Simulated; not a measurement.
Polymorphs of ZnS told apart by optics

Method, alike for all: unnamed code, PBE, independent particles, without spin-orbit coupling, line width 0.1 eV (Gaussian).

Structure 1:

It takes space group F-43m (No. 216, cubic). Conventional cell: a = 5.404 Å, b = 5.404 Å, c = 5.404 Å, α = 90.00°, β = 90.00°, γ = 90.00°. Zn on site c is surrounded by 4 S at 2.34 Å. S on site a is surrounded by 4 Zn at 2.34 Å.

Structure 2:

Symmetry: P6_3mc, No. 186, hexagonal system. Conventional cell: a = 3.811 Å, b = 3.811 Å, c = 6.234 Å, α = 90.00°, β = 90.00°, γ = 120.00°. Zn on site b has 4 S at 2.31 to 2.40 Å as nearest neighbours. Around S on site b lie 4 Zn at 2.31 to 2.40 Å.

Spectrum A:

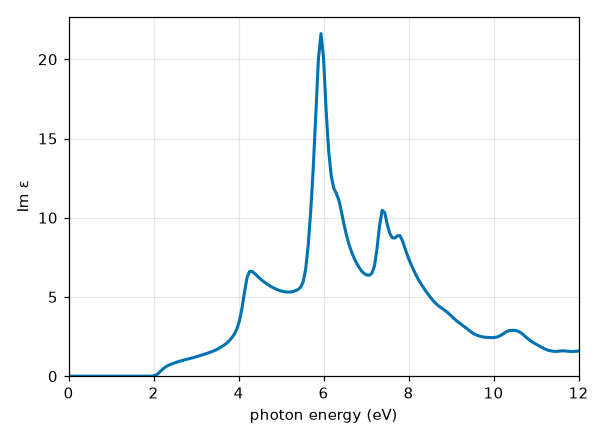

Spectrum B:

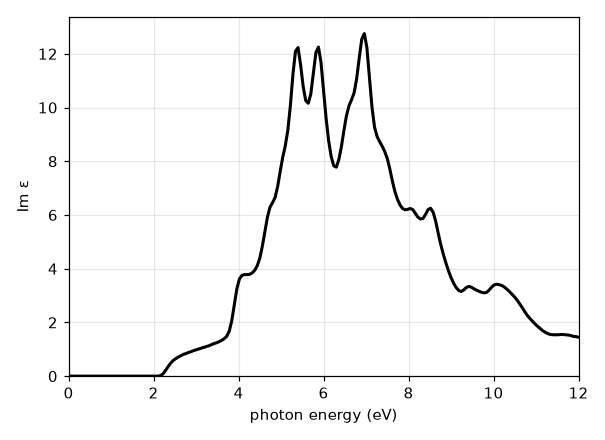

Problem. Match each spectrum to its structure.

Solution. A is structure 1 (F-43m, 19.7 Å³ an atom): least direct gap 2.11 eV, ε∞ = 6.30 along the first axis, strongest peak along the first axis at 5.94 eV. B is structure 2 (P6_3mc, 19.6 Å³ an atom): least direct gap 2.25 eV, ε∞ = 6.23 along the first axis, strongest peak along the first axis at 6.95 eV.

Wall times in the study that this comes from, which may hold more runs than are used here (PBE, ZnS, cutoff 420 eV), on shared hosts:

| run | atoms | k-mesh | dense mesh | hardware | wall time |
| --- | --- | --- | --- | --- | --- |
| SCF and bands | 2 | 8×8×8 | – | 4 threads of Intel Xeon at 2.50GHz (Skylake/Cascade Lake) | 2.2 s |
| SCF and optical response | 2 | 8×8×8 | 8×8×8 | 4 threads of Intel Xeon at 2.50GHz (Skylake/Cascade Lake) | 7 s |
| SCF and bands | 4 | 7×7×4 | – | 4 threads of Arm Neoverse V1 | 2.6 s |
| SCF and optical response | 4 | 7×7×4 | 9×9×4 | 4 threads of Arm Neoverse V1 | 49 s |
